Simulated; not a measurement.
# V_O (site 1) (+1) in a 24-atom cell of ZrO2 (P2_1/c), part 2 of 2

Aim: the structure, spin and electronic states of V_O (site 1) in ZrO2 (P2_1/c) with charge +1. The model is a cell of 24 host atoms with 1 O taken out.

Plane-wave PAW DFT, r2SCAN; relaxation and single points of a defect supercell at fixed charge in a uniform background.

So far: The structure; Relaxing the atoms, r2SCAN.

### 2. Relaxing the atoms, r2SCAN (continued)

Level of this step: plane-wave PAW DFT, r2SCAN; relaxation of all atoms of a defect supercell at fixed charge in a uniform background; PAW set soft_1.

The steps of the relaxation:

```csv
step,energy less that of the first step (eV),largest force component (eV/Å)
1,0.0000,2.3358
2,-0.6807,2.0735
3,-1.0765,0.1551
4,-1.0756,0.2500
5,-1.0973,0.0328
6,-1.0977,0.0122
```

Relaxation step 4 was tried and not accepted.

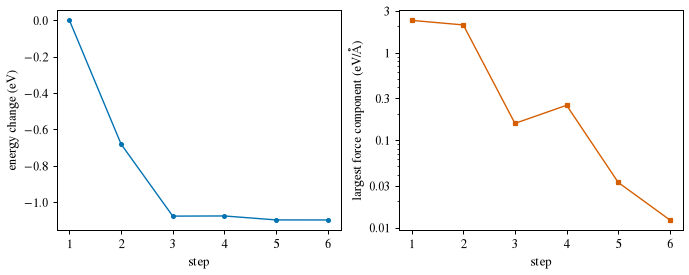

Energy and largest force along the relaxation.

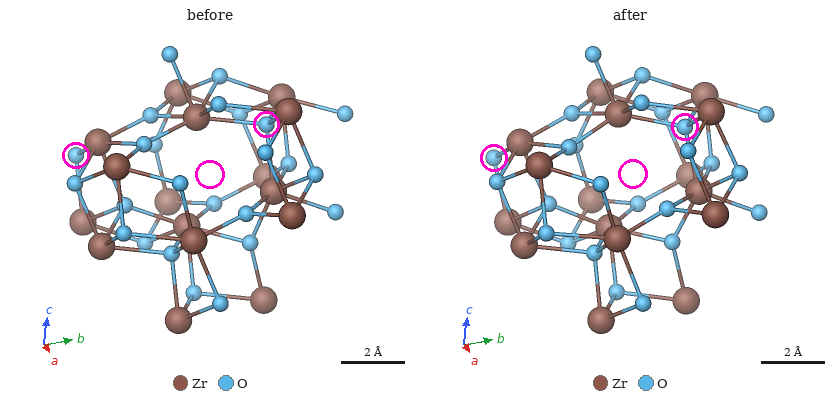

Before and after: the atoms that start within 5 Å of the centre. O12, which moves most, is ringed if it is among them. A ring with no atom in it marks the empty centre.

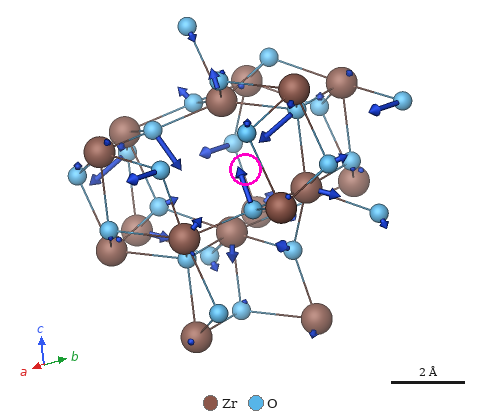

Displacements in the relaxation from the typed sites near the centre, exaggerated, the mean shift taken out; the longest in the cell stands for 0.18 Å. A ring marks the centre wherever it is empty.

The atoms that moved most (Å, from the sites as typed, ahead of the random displacement, the mean shift of all atoms taken out):

```
atom      dx      dy      dz  length
 O12  -0.169   0.002  -0.059   0.179
 O22  -0.080   0.127   0.063   0.163
 O21  -0.050  -0.123   0.088   0.159
 O11   0.078   0.071  -0.109   0.152
  O9   0.064  -0.084  -0.089   0.138
 Zr7   0.035  -0.059   0.058   0.090
 Zr5   0.049   0.050  -0.046   0.084
 O23  -0.006   0.075   0.019   0.078
```

Final coordinates:

```xyz
23
Lattice="-0.8718 5.2270 5.2574 4.2805 0.0000 5.2592 5.1522 5.2270 0.0018" Properties=species:S:1:pos:R:3 pbc="T T T"
Zr    8.2169    5.0026    4.1365
Zr    2.9868    4.9720    4.1658
Zr    3.5387    2.8254    1.5040
Zr    7.7307    8.0518    6.7790
Zr    0.8578    2.4507    3.6795
Zr    5.1083    7.6331    8.9903
Zr    5.5604    5.3961    6.4147
Zr    0.3650    5.4688    6.3699
O     3.9705    6.0198    9.6021
O     0.0712    1.7996    1.7724
O     4.4196    7.0497    6.9527
O     6.9332    6.5818    5.3107
O     1.9613    6.5808    5.3732
O     1.8883    3.9488    2.5430
O     6.2075    9.1960    7.7425
O     2.3821    1.2748    2.7460
O     6.7132    6.4834    8.0149
O     6.6128    3.8853    5.1490
O     1.4855    3.8925    5.1326
O     4.2295    3.4875    3.5000
O     8.4591    8.5945    8.7910
O     4.5841    4.4925    0.8786
O     3.7864    4.4408    6.0919
```

The largest force component ends at 0.0122 eV/Å, within the tolerance of 0.02 eV/Å. The energy fell by 1.10 eV, counted from the randomly displaced start.

The atoms nearest to the centre after the run:

```
atom  distance (Å)
 Zr2         2.128
 Zr5         2.146
 Zr7         2.239
 O12         2.379
 O23         2.539
 O11         2.711
 O21         2.724
 O20         2.826
 O10         2.859
```

### 3. Levels and charges at this geometry

Defect states can disperse in a cell of this size, so the energy is taken again at a 2×2×2 shifted mesh, on the relaxed structure. This run also reports how far each state near the gap is spread, and the spin density at the nuclei.

The sampling is now a 2×2×2 shifted mesh.

Contents of qp1_M1.point/input.yaml:

```yaml
crystal:
  checkpoint: "../qp1_M1.relax.run"
  host: checkpoint
total_charge: 1
basis:
  ecutwfc: 500
  xc_grid: 2
hamiltonian:
  xc: r2scan
  pseudopotentials: { kind: paw, paw: { folder: soft_1 } }
kpoints:
  mp_grid: { grid: [2, 2, 2], shift: [0.5, 0.5, 0.5] }
magnetization:
  spin_polarized: true
  initial_magnetization: 1
  spin_locking: { lock_magnetization: hard }
scf:
  occupations: { method: fermi_dirac, width: 0.01 }
  max_iter: 80
output:
  forces: true
  eigenvalues: true
  charged_corrections:
    epsilon: [[5.41, 0.0, 0.17], [0.0, 5.46, 0.0], [0.17, 0.0, 5.06]]
    static_epsilon: [[24.57, 0.0, 1.56], [0.0, 22.75, 0.0], [1.56, 0.0, 17.9]]
    defect_position: [0.470566, 0.373459, 0.695746]
  eigenstates: { localisation: true }
  populations: true
  efg: {}
checkpoint:
  read: "../qp1_M1.relax.run"
  write: "../qp1_M1.point.run"
  compress: false
  write_wavefunctions: false
  write_every: 100000
```

Launch:

```
dft run input.yaml --threads 4 --pin off --max-ram 7536MiB --backend cpu --events-out ev --progress --plain --runs-dir out
```

Numbers of over 12 decimals in the logs are rounded to 6 here.

Log:

```text
[...]
crystal.checkpoint: the structure is that of <dir>, a `relax` run, at its step 6: its result, under r2scan at a charge of 1 e; 23 atoms read, 0 with a starting moment; crystal.structure_sha256 for this input is
Zr: output.efg is read without spin–orbit coupling, which moves field gradients at and beside such atoms by some per cent and up to a factor of two; PAW files take it under magnetization.noncollinear and magnetization.spin_orbit
[...]
Crystal: 23 atoms, lattice volume = 283.190 Å³
Basis set: ecut = 500 eV, 7211 PW (Γ), exchange–correlation on 120×100×108 points (8 copies of the dense FFT grid, shifted against one another)
Bands: 116, of which v1, the nominal top of the filled ones, is band 93 counted from 1 (92 counted from 0)
Symmetry: 1 space group operations
[...]
k-points: 4 of 8 (time reversal used)
[...]
Stability of the state it starts from, as read at its close in the collinear treatment: not read, because the mixer in use, unlike msr1, does not test its closes by its own steps (another_mixer); its run was given moments
Starting moments: Σ|m| = 1 μB on 23 of 23 sites; this step starts from the density that it was given
[...]
SCF iter  12: F=-42146.622241 eV  HF=-42146.622241 eV  |F-HF|=4.66e-10  |Δ(HF+E_count)|=   1.08e-9  Δρ=6.29e-7 (↑6.29e-7 ↓6.29e-7)  dr2=2.49e-9  dr2_τ=4.14e-11  dr2_m=3.50e-11  M=1.000 μB ∫|m|=1.029 μB  ethr=5.10e-12  ⟨swp⟩=3.0  Hψ=2395  notcnv=0
SCF 1 converged in 12 iterations: F = -42146.622241 eV  dr2 = 2.49e-9
[...]
this state was not tested for a lower state beside it, because the mixer in use, unlike msr1, does not test its closes by its own steps (another_mixer; see scf.mixing.algorithm and scf.lower_state_search)
SCF converged after 12 iterations
Magnetization: 1.0000 μB (93.0000 up, 92.0000 down)
Absolute magnetization: 1.0339 μB (∫|ρ↑−ρ↓|, with the PAW one-centre terms)
[...]
Per-site moments (μB) at R_I (Å): [(0.00118453, 0.849236), (0.073971, 0.844505), (0.00150096, 0.836627), [... 20 left out ...]
Free energy (F): -42146.622241 eV
[...]
Internal energy: -42146.622241 eV  (E = F + TS)
E sigma→0 (E₀):  -42146.622241 eV
Fermi energy:    12.910206 (↑ 13.154869, ↓ 11.490026) eV
[...]
--- Forces (eV/Å), atoms counted from 1 ---
  atom   1  Zr    -0.04959276     0.08838833     0.19061336
  atom   2  Zr     0.14101158     0.25131916     0.21011227
  [... 2 atoms left out ...]
  atom   5  Zr    -0.21379317     0.15391056     0.10054936
  [... 1 atom left out ...]
  atom   7  Zr    -0.15432565     0.11430804    -0.00814465
  [... 2 atoms left out ...]
  atom  10  O     -0.01422845    -0.07170040     0.21479637
  atom  11  O      0.04189895    -0.04220992     0.15779716
  atom  12  O      0.07901704     0.01290436    -0.01386323
  [... 4 atoms left out ...]
  atom  17  O     -0.04851103    -0.05455266    -0.13902386
  [... 2 atoms left out ...]
  atom  20  O      0.06872498    -0.02003431    -0.27127966
  atom  21  O     -0.00121023    -0.03450534    -0.10421765
  [... 1 atom left out ...]
  atom  23  O     -0.08057814    -0.12523269    -0.08968730
  max |Σ_I F_I| component: 1.13e-3 eV/Å
--- PAW observables at the nuclei: V_zz in 10²¹ V/m², potentials from the cell's mean, atoms counted from 1 ---
  [... 2 lines on atoms farther from the defect left out ...]
  atom   2  Zr V_zz =   +12.155182   η = 0.5295   by run symmetry: allowed
            electrostatic potential = -5924.267052 V   contact ρ = 508396.442269 e/Å³   contact ρ_s (e/Å³): all electrons +1.515526, valence +1.624145
  [... 4 lines on atoms farther from the defect left out ...]
  atom   5  Zr V_zz =   +14.693994   η = 0.5577   by run symmetry: allowed
[...]
atom   7  Zr V_zz =   +10.724486   η = 0.9075   by run symmetry: allowed
[...]
atom  10  O  V_zz =    -1.232173   η = 0.2415   by run symmetry: allowed
[...]
atom  11  O  V_zz =    -2.038609   η = 0.9556   by run symmetry: allowed
[...]
atom  12  O  V_zz =    -1.350303   η = 0.9607   by run symmetry: allowed
[...]
atom  17  O  V_zz =    +1.350398   η = 0.9711   by run symmetry: allowed
[...]
atom  20  O  V_zz =    +1.155956   η = 0.3817   by run symmetry: allowed
[...]
atom  21  O  V_zz =    -1.466120   η = 0.0603   by run symmetry: allowed
[...]
atom  23  O  V_zz =    +2.259356   η = 0.9881   by run symmetry: allowed
[...]
F Makov-Payne    = n/a  (the rows are of the electrons' constant alone; dft place-levels tells what screens the charge)
[...]
--- Band table (eV; the first three rows and the last of 8) ---
[...]
[... further k-points left out ...]
--- Löwdin populations: 23 sites ---
  site symbol       q [e]    m [muB]
     0     Zr     10.4042     0.0057
     1     Zr     10.5417     0.3192
  [... 2 atoms left out ...]
     4     Zr     10.4988     0.2362
  [... 1 atom left out ...]
     6     Zr     10.5188     0.2356
  [... 2 atoms left out ...]
     9      O      6.6857     0.0105
    10      O      6.6910     0.0046
    11      O      6.7287     0.0087
  [... 4 atoms left out ...]
    16      O      6.7313     0.0046
  [... 2 atoms left out ...]
    19      O      6.6930     0.0030
    20      O      6.6921     0.0058
  [... 1 atom left out ...]
    22      O      6.6917    -0.0014
  spilling = 0.004372 (of n_electrons = 185.000000)
```

Elapsed: 37 s, on 4 threads of Arm Neoverse V1, shared host; peak memory 1.3 GiB; 2.4 min of CPU time.

The column dr2 measures how far the density is from self-consistency, as an energy; F and HF (Harris–Foulkes) agree once it is small.

Under r2SCAN at a 2×2×2 shifted mesh the largest force component on this structure is 0.31 eV/Å, so it isn't at rest in these settings.

From eigenstates.tsv, first k-point; energies on the run's zero. The participation number counts the atoms that a state is spread over, of 23; bands count from 0.

```csv
spin,band,energy (eV),occupation,participation,largest share on,share
down,86,8.901,1.00,15.2,O23,0.11
down,87,8.996,1.00,11.7,O21,0.17
down,88,9.076,1.00,11.6,O23,0.17
down,89,9.165,1.00,14.3,O20,0.12
down,90,9.231,1.00,8.4,O22,0.21
down,91,9.486,1.00,8.7,O22,0.17
down,92,13.502,0.00,7.9,Zr5,0.20
down,93,14.187,0.00,11.0,Zr5,0.20
down,94,14.342,0.00,13.0,Zr7,0.14
down,95,14.500,0.00,12.6,Zr2,0.16
down,96,14.614,0.00,13.1,Zr4,0.15
up,87,8.974,1.00,11.8,O21,0.16
up,88,9.064,1.00,11.3,O23,0.17
up,89,9.140,1.00,14.5,O20,0.12
up,90,9.221,1.00,8.4,O22,0.21
up,91,9.471,1.00,8.6,O22,0.17
up,92,12.102,1.00,7.4,Zr2,0.23
up,93,14.074,0.00,10.4,Zr5,0.22
up,94,14.267,0.00,12.7,Zr7,0.15
up,95,14.431,0.00,12.1,Zr2,0.18
up,96,14.557,0.00,13.1,Zr4,0.15
up,97,14.756,0.00,10.9,Zr4,0.18
```

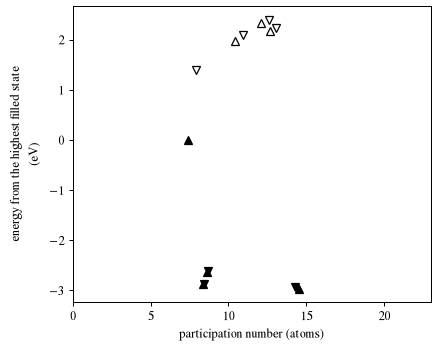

States next to the filling edge at the first k-point: energy against spread. Filled marks are occupied, open marks empty; triangles up and down are the spins.

Under r2SCAN at the first k-point of a 2×2×2 shifted mesh, the highest filled state is spin up, spread over 7 of 23 atoms, and the lowest empty one, 1.40 eV above it, is spin down, spread over 8 of 23 atoms.

Valence electrons by atom (Löwdin), nearest atoms first, with the excess over far atoms of the same element, which can also hold differences between inequivalent host sites (the log counts sites from 0):

```
atom  distance from the centre (Å)  electrons  excess
 Zr2                          2.13     10.542   0.141
 Zr5                          2.15     10.499   0.098
 Zr7                          2.24     10.519   0.118
 O12                          2.38      6.729   0.021
 O23                          2.54      6.692  -0.016
 O11                          2.71      6.691  -0.017
 O21                          2.72      6.692  -0.016
 O20                          2.83      6.693  -0.015
```

The largest moments in the atoms' spheres: Zr2 0.07, Zr7 0.06, Zr5 0.05, O14 0.02, O12 0.02, O10 0.01 μB.

Contact couplings A = (2/3) μ0 ge μB gN μN ρs / (2S h), for each element's most abundant magnetic isotope:

```csv
atom,isotope,distance from the centre (Å),contact spin density (e/Å³),A (MHz)
Zr2,91Zr,2.13,1.52,-93.7
Zr5,91Zr,2.15,1.20,-73.9
Zr7,91Zr,2.24,0.510,-31.5
O14,17O,4.07,0.260,-23.4
Zr4,91Zr,3.75,0.161,-9.9
O12,17O,2.38,0.0822,-7.4
O11,17O,2.71,0.0721,-6.5
O21,17O,2.72,0.0557,-5.0
O10,17O,2.86,0.0535,-4.8
O19,17O,3.62,0.0533,-4.8
```

From the caveats of place-levels on the r2SCAN run of this state at a 2×2×2 shifted mesh, each cut to its opening words:

- charge +1 (1 μB): it parts from the run at its places by a charge that spreads by about 1.1 Å along one vector (1.1 Å or more is wide), by its potential at epsilon [[5.41, 0, [...]
- charge +1 (1 μB): the far atoms show a dipole or second moment of the defect's charge, for which the correction takes or leaves out 0.184 eV: further moments aren't read, and [...]
- charge +1 (1 μB): its displacements don't fall off away from the defect: farther atoms stand 0.043 Å off the host's places
- charge +1 (1 μB): flagged: stability check not made

### 4. Results

```
charge                                                                 : +1
total moment                                                           : 1.00 μB, locked in the input
energy gained in the first finished relaxation of this state as set up : 1.10 eV, from the randomly displaced start
largest displacement from the ideal sites                              : 0.18 Å
atoms nearest to the centre                                            : Zr 2.13, Zr 2.15, Zr 2.24, O 2.38, O 2.54, O 2.71, O 2.72 Å
highest filled state at the first k-point                              : spin up, spread over 7 of 23 atoms
lowest empty state at the first k-point                                : 1.40 eV above it, spin down, spread over 8 of 23 atoms
```

**Reading.** At charge +1 the cell relaxes by 1.10 eV from its start (a figure that depends in part on that start) in its first finished relaxation; after the last one (r2SCAN) atoms stand up to 0.18 Å from the ideal sites; at the first k-point the highest filled state is spread over 7 of 23 atoms and the lowest empty one lies 1.40 eV above it. place-levels (r2SCAN) holds charge +1 at 1 μB, and puts (+2/+1) at 2.77 eV and (+1/0) at 3.47 eV above the valence top, with a gap of 4.21 eV. The energy fell by 1.098 eV from the randomly displaced start; against the sites as typed, O12 ends farthest off, by 0.18 Å, once the mean shift is taken out. Against a neutral run at the same places, place-levels reads the difference in charge as wide (1.13 Å where it is widest against the cell, wide from 1.10 Å); the carrier so read can be that of either run. Keep in mind: the images are only 6.8 Å apart; r2SCAN makes the gap too small and tends to spread out bound carriers; force components of up to 0.31 eV/Å remain in a run at the final settings.

[Logs are printed without paths, hosts, clocks, repeated set-up lines and the standing remarks that a program may print on its own settings, such as how far it seeks lower states.]

[Hosts, paths, dates, database ids (printed as entryN), source tags and the programs' standing remarks are cut or masked in the printed files.]

[A defect's name tells the site on which it was built; relaxed atoms can leave that site.]

[For some hosts the program warned that the k-mesh of the response run may be too coarse for force constants and the static dielectric constant; such warnings are not shown here.]
